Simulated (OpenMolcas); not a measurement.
# Pm²⁺ among point charges: CASSCF levels and susceptibility, part 2 of 2

How does a field of 7 point charges split the states of Pm²⁺, and what χT follows?

OpenMolcas 26.06; ANO-RCC-VDZP, DKH2, active space 5 electrons in 7 orbitals (4f), orbitals: highest spin of each parity. Surroundings: 7 point charges of -0.5 e arranged as a pentagonal bipyramid (D5h), 2.52 Å from the ion, with the axial distance 2.344 Å.

**6. State interaction with spin-orbit coupling**

File a.inp:

```
&RASSI
NrOfJobIphs=3 21 108 40
1 2 3 4 5 6 7 8 9 10 11 12 13 14 15 16 17 18 19 20 21
1 2 3 4 5 6 7 8 9 10 11 12 13 14 15 16 17 18 19 20 21 22 23 24 25 26 27
28 29 30 31 32 33 34 35 36 37 38 39 40 41 42 43 44 45 46 47 48 49 50 51
52 53 54 55 56 57 58 59 60 61 62 63 64 65 66 67 68 69 70 71 72 73 74 75
76 77 78 79 80 81 82 83 84 85 86 87 88 89 90 91 92 93 94 95 96 97 98 99
100 101 102 103 104 105 106 107 108
1 2 3 4 5 6 7 8 9 10 11 12 13 14 15 16 17 18 19 20 21 22 23 24 25 26 27
28 29 30 31 32 33 34 35 36 37 38 39 40
IphNames
JOB001
JOB002
JOB003
EJob
SpinOrbit
DIPRint=1.0
SOCoupling=1000.0
Subsets=2
Property=9
'ANGMOM' 1 'ANGMOM' 2 'ANGMOM' 3 'MLTPL  1' 1 'MLTPL  1' 2 'MLTPL  1' 3
'AMFI' 1 'AMFI' 2 'AMFI' 3
SOProperty=3
'ANGMOM' 1 'ANGMOM' 2 'ANGMOM' 3
```

Output:

```text
SPIN-FREE ENERGIES:
  (Shifted by EMIN (a.u.) =     -10013.1335691641)

 SF State       Relative EMIN(au)   Rel lowest level(eV)    D:o, cm**(-1)      L_eff

     1             0.0000000000        0.0000000000              0.0000         5.0
     2             0.0000000000        0.0000000000              0.0000         5.0
     3             0.0000905316        0.0024634908             19.8694         5.0
     4             0.0000905316        0.0024634908             19.8694         5.0
     5             0.0003126428        0.0085074446             68.6172         5.0
     6             0.0003126428        0.0085074446             68.6172         5.0
     7             0.0006569804        0.0178773465            144.1905         5.0
     8             0.0006569812        0.0178773682            144.1907         5.0
     9             0.0007228678        0.0196702338            158.6511         5.0
    10             0.0007237017        0.0196929274            158.8342         5.0
    11             0.0007992622        0.0217490322            175.4178         5.0
    12             0.0276845177        0.7533341047           6076.0493         3.0
    13             0.0276845177        0.7533341047           6076.0493         3.0
    14             0.0277613561        0.7554249837           6092.9134         3.0
    15             0.0277613561        0.7554249837           6092.9134         3.0
    16             0.0278351038        0.7574317614           6109.0992         3.0
    17             0.0278351038        0.7574317614           6109.0992         3.0
    18             0.0278584425        0.7580668398           6114.2214         3.0
    22             0.0903906162        2.4596539708          19838.4472         6.0
    23             0.0903906162        2.4596539708          19838.4472         6.0
    24             0.0904963327        2.4625306631          19861.6493         5.9
    25             0.0904963327        2.4625306631          19861.6493         5.9
    26             0.0905049106        2.4627640789          19863.5319         6.0
    27             0.0905058921        2.4627907865          19863.7473         6.0
    28             0.0907497217        2.4694257279          19917.2617         5.8
    29             0.0907497217        2.4694257279          19917.2617         5.8
    30             0.0910380120        2.4772705075          19980.5341         5.9
    31             0.0910380125        2.4772705200          19980.5342         5.9
    32             0.0911648918        2.4807230831          20008.3810         6.0
    33             0.0912125589        2.4820201714          20018.8427         6.0
    34             0.0912125589        2.4820201714          20018.8427         6.0
    35             0.0917929214        2.4978126386          20146.2176         3.5
    36             0.0917929214        2.4978126386          20146.2176         3.5
    37             0.0918888916        2.5004241198          20167.2806         9.0
    38             0.0918888916        2.5004241198          20167.2806         9.0
    39             0.0919038273        2.5008305423          20170.5586         3.3
    40             0.0919038273        2.5008305423          20170.5586         3.3
    41             0.0919270665        2.5014629125          20175.6590         9.0
    42             0.0919270665        2.5014629125          20175.6590         9.0
    43             0.0919323020        2.5016053779          20176.8081         3.0
Eigenvalues of complex Hamiltonian:
   -----------------------------------
  (Shifted by EMIN (a.u.) =     -10013.1335691641)

 SO State       Relative EMIN(au)   Rel lowest level(eV)    D:o, cm**(-1)     J-value

     1            -0.0156652926        0.0000000000              0.0000         2.1
     2            -0.0156652926        0.0000000000              0.0000         2.1
     3            -0.0154647092        0.0054581540             44.0230         1.2
     4            -0.0154647092        0.0054581540             44.0230         1.2
     5            -0.0153886260        0.0075284819             60.7213         2.5
     6            -0.0153886260        0.0075284819             60.7213         2.5
     7            -0.0117735128        0.1059007246            854.1469         1.4
     8            -0.0117735128        0.1059007246            854.1469         1.4
     9            -0.0117717815        0.1059478350            854.5269         3.5
    10            -0.0117717815        0.1059478350            854.5269         3.5
    11            -0.0116680248        0.1087712000            877.2989         3.2
    12            -0.0116680248        0.1087712000            877.2989         3.2
    13            -0.0116653741        0.1088433280            877.8806         2.6
    14            -0.0116653741        0.1088433280            877.8806         2.6
    15            -0.0072372292        0.2293392896           1849.7461         1.7
    16            -0.0072372292        0.2293392896           1849.7461         1.7
    17            -0.0072302298        0.2295297536           1851.2823         4.5
    18            -0.0072302298        0.2295297536           1851.2823         4.5
    19            -0.0071609819        0.2314140851           1866.4805         4.3
    20            -0.0071609819        0.2314140851           1866.4805         4.3
    21            -0.0071247341        0.2324004386           1874.4359         3.1
    22            -0.0071247341        0.2324004386           1874.4359         3.1
    23            -0.0071003139        0.2330649462           1879.7956         3.8
    24            -0.0071003139        0.2330649462           1879.7956         3.8
    25            -0.0020503857        0.3704804906           2988.1267         1.9
    26            -0.0020503857        0.3704804906           2988.1267         1.9
    27            -0.0020453431        0.3706177088           2989.2334         3.5
    28            -0.0020453431        0.3706177088           2989.2334         3.5
    29            -0.0020408545        0.3707398498           2990.2185         5.5
    30            -0.0020408545        0.3707398498           2990.2185         5.5
    31            -0.0020265979        0.3711277913           2993.3475         5.3
    32            -0.0020265979        0.3711277913           2993.3475         5.3
    33            -0.0020131814        0.3714928733           2996.2921         4.4
    34            -0.0020131814        0.3714928733           2996.2921         4.4
    35            -0.0020078581        0.3716377271           2997.4604         5.0
    36            -0.0020078581        0.3716377271           2997.4604         5.0
    37             0.0034283574        0.5195646850           4190.5718         4.9
    38             0.0034283574        0.5195646850           4190.5718         4.9
    39             0.0034568864        0.5203410004           4196.8332         3.8
    40             0.0034568864        0.5203410004           4196.8332         3.8
    41             0.0034648861        0.5205586841           4198.5889         5.6
Weights of the five most important spin-orbit-free states for each spin-orbit state.

 SO State  Total energy (au)           Spin-free states, spin, and weights
 -------------------------------------------------------------------------------------------------------
    1        -0.015665       1 2.5  0.1569    2 2.5  0.1569    4 2.5  0.1481    3 2.5  0.1481    6 2.5  0.1055
    2        -0.015665       1 2.5  0.1569    2 2.5  0.1569    4 2.5  0.1481    3 2.5  0.1481    6 2.5  0.1055
    3        -0.015465       9 2.5  0.2358   10 2.5  0.2358    4 2.5  0.1461    3 2.5  0.1461    1 2.5  0.0712
    4        -0.015465       9 2.5  0.2358   10 2.5  0.2358    4 2.5  0.1461    3 2.5  0.1461    1 2.5  0.0712
    5        -0.015389      11 2.5  0.1901    8 2.5  0.1788    7 2.5  0.1788    6 2.5  0.1409    5 2.5  0.1409
    6        -0.015389      11 2.5  0.1901    8 2.5  0.1788    7 2.5  0.1788    6 2.5  0.1409    5 2.5  0.1409
    7        -0.011774       9 2.5  0.1834   10 2.5  0.1834    4 2.5  0.1763    3 2.5  0.1763    1 2.5  0.0952
    8        -0.011774       9 2.5  0.1834   10 2.5  0.1834    4 2.5  0.1763    3 2.5  0.1763    1 2.5  0.0952
    9        -0.011772       6 2.5  0.1700    5 2.5  0.1700    1 2.5  0.1496    2 2.5  0.1496    7 2.5  0.1231
   10        -0.011772       6 2.5  0.1700    5 2.5  0.1700    1 2.5  0.1496    2 2.5  0.1496    7 2.5  0.1231
   11        -0.011668      11 2.5  0.2217    4 2.5  0.1740    3 2.5  0.1740    8 2.5  0.1608    7 2.5  0.1608
   12        -0.011668      11 2.5  0.2217    4 2.5  0.1740    3 2.5  0.1740    8 2.5  0.1608    7 2.5  0.1608
```

Time for these steps: 87 s (1 thread, shared host).

Spin-free states:

| state | degeneracy | E (cm-1) | free-ion L (%) |
| --- | --- | --- | --- |
| sextet | 2 | 0 | H (100) |
| sextet | 2 | 20 | H (100) |
| sextet | 2 | 69 | H (100) |
| sextet | 2 | 144 | H (100) |
| sextet | 2 | 159 | H (100) |
| sextet | 1 | 175 | H (100) |
| sextet | 2 | 6076 | F (100) |
| sextet | 2 | 6093 | F (100) |
| sextet | 2 | 6109 | F (100) |
| sextet | 1 | 6114 | F (100) |
| quartet | 2 | 19838 | I (99) |
| quartet | 2 | 19862 | I (94) |
| quartet | 2 | 19864 | I (100) |
| quartet | 2 | 19917 | I (90) |
| quartet | 2 | 19981 | I (95) |
| quartet | 1 | 20008 | I (100) |
| quartet | 2 | 20019 | I (100) |
| quartet | 2 | 20146 | F (89) |
| quartet | 2 | 20167 | M (100) |
| quartet | 2 | 20171 | F (95) |
| quartet | 2 | 20176 | M (100) |
| quartet | 1 | 20177 | F (100) |
| quartet | 2 | 20185 | F (93) |
| quartet | 1 | 20196 | M (100) |

With spin-orbit coupling:

```
E (cm-1)  Degeneracy  2S+1     J  abs mJ (%)                g
     0.0           2     6  2.50   3/2 (100)   0.00 0.00 0.60
    44.0           2     6  2.51   5/2 (100)   0.00 0.00 1.68
    60.7           2     6  2.50   1/2 (100)   0.02 1.00 1.00
   854.1           2     6  3.50   7/2 (100)   0.00 0.00 5.97
   854.5           2     6  3.50   1/2 (100)   0.98 3.49 3.49
   877.3           2     6  3.50   3/2 (100)   0.00 0.00 2.51
   877.9           2     6  3.50   5/2 (100)   0.00 0.00 3.82
    1850           2     6  4.50   9/2 (100)   0.00 0.00 9.81
    1851           2     6  4.50   1/2 (100)   1.10 5.46 5.46
    1866           2     6  4.50   3/2 (100)   0.00 0.00 3.25
    1874           2     6  4.50   7/2 (100)   0.00 0.00 7.31
    1880           2     6  4.50   5/2 (100)   0.00 0.00 5.27
    2988           2     6  5.50  11/2 (100)  0.00 0.00 13.37
    2989           2     6  5.50   9/2 (100)  0.00 0.00 10.71
    2990           2     6  5.50   1/2 (100)   1.22 7.29 7.29
    2993           2     6  5.50   3/2 (100)   0.00 0.00 3.64
    2996           2     6  5.50   7/2 (100)   0.00 0.00 8.32
    2997           2     6  5.50   5/2 (100)   0.00 0.00 5.99
    4191           2     6  6.50   9/2 (100)  0.00 0.00 11.44
    4197           2     6  6.50  11/2 (100)  0.00 0.00 14.01
    4199           2     6  6.50   7/2 (100)   0.00 0.00 8.95
    4213           2     6  6.50   5/2 (100)   0.00 0.00 6.45
    4226           2     6  6.50   3/2 (100)   0.00 0.00 3.91
    4234           2     6  6.50   1/2 (100)   1.31 9.01 9.01
```

The table of states holds 24 of 95 computed; the rest, higher up, is left out. Principal g values are given for doublets only; a zero marks a field direction without first-order Zeeman splitting.

Powder χT (cm³ K/mol): 0.02 at 2 K, 0.02 at 5 K, 0.04 at 10 K, 0.06 at 20 K, 0.12 at 50 K, 0.18 at 100 K, 0.22 at 150 K, 0.27 at 200 K, 0.33 at 250 K, 0.39 at 300 K.

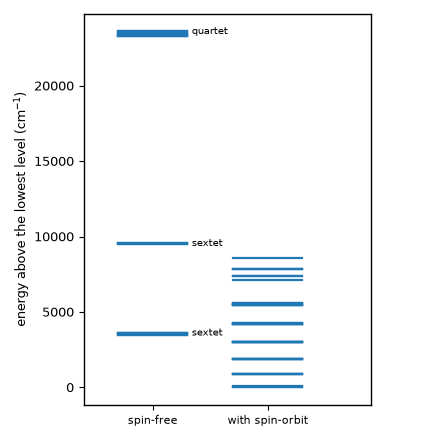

The states in the field without (left) and with (right) spin-orbit coupling.

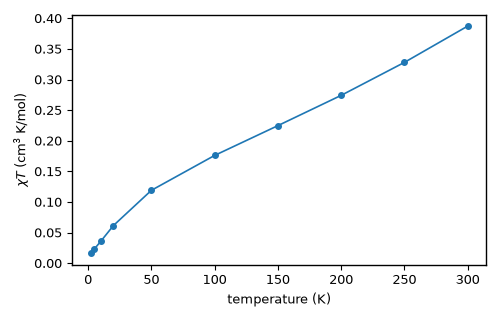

χT against temperature.

Stevens parameters of the J = 5/2 multiplet, 61 cm⁻¹ wide (cm⁻¹): B20 = -2.711e-01, B40 = 1.970e-01.

**7. Outcome**

This closing draws on all 2 parts.

```
                                            quantity                               value
                                              method                              CASSCF
                              spin-free ground state  sextet, 2-fold in its orbital part
first state of the same spin within the active space                 sextet at 19.9 cm⁻¹
                                        lowest level        2-fold, g = 0.00, 0.00, 0.60
                                          next level                           44.0 cm⁻¹
                                         χT at 300 K                      0.39 cm³ K/mol
                           effective moment at 300 K                             1.76 μB
```

The spin-free ground state (sextet) comes to 100 % from free-ion H terms and keeps the highest spin of the shell. The quartets, doublets rest on orbitals optimised for another spin in at least one step, which raises them against the optimised states. Not all states of the active space went into the spin-orbit step. High states of lower spin are left out of the spin-orbit mixing, and CASSCF puts spin-flip levels too high. This is an electrostatic model: the charges have no orbitals.

The OpenMolcas run behind this needed 87 s (wall time) on one thread (processor not recorded).
